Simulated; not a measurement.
Given this structure:

```
In Se
1.0
     4.02112    0.00000    0.00000
    -2.01056    3.48239    0.00000
     0.00000    0.00000   25.23200
In Se
6 6
Direct
  0.66667 0.33333 0.33286
  0.66667 0.33333 0.22246
  0.33333 0.66667 0.66619
  0.33333 0.66667 0.55580
  0.00000 0.00000 0.99952
  0.00000 0.00000 0.88913
  0.33333 0.66667 0.04971
  0.00000 0.00000 0.17231
  0.00000 0.00000 0.38304
  0.66667 0.33333 0.50564
  0.66667 0.33333 0.71638
  0.33333 0.66667 0.83897
```

**Summarise the structure in words.**

Composition: InSe. Space group R3m (No. 160), lattice rhombohedral (trigonal R). Counting shared atoms by their share gives 6 In, 6 Se, or 12 atoms. Each In atom has three Se and one In in a distorted tetrahedral arrangement (2.64 Å to Se, 2.79 Å to In) around it. The Se atoms are each bonded to three In in a trigonal pyramidal arrangement at 2.64 Å. The bonds build InSe layers parallel to (001).

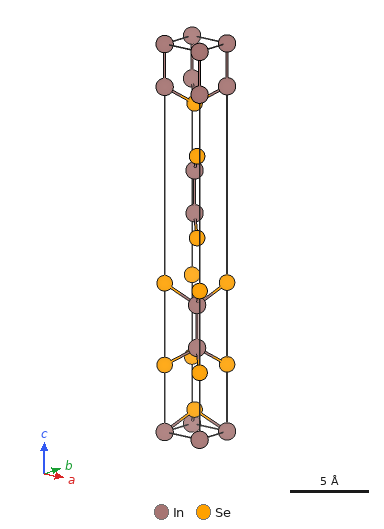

Crystal structure, ball-and-stick style, seen slightly off an axis. Lines trace the edges of the conventional unit cell. Colours: indium brown, selenium orange.

The model was built from a structure as deposited in the Crystallography Open Database. Earlier steps of the study may have refined or changed the cell and positions. The program was used for an electronic-structure calculation on it.
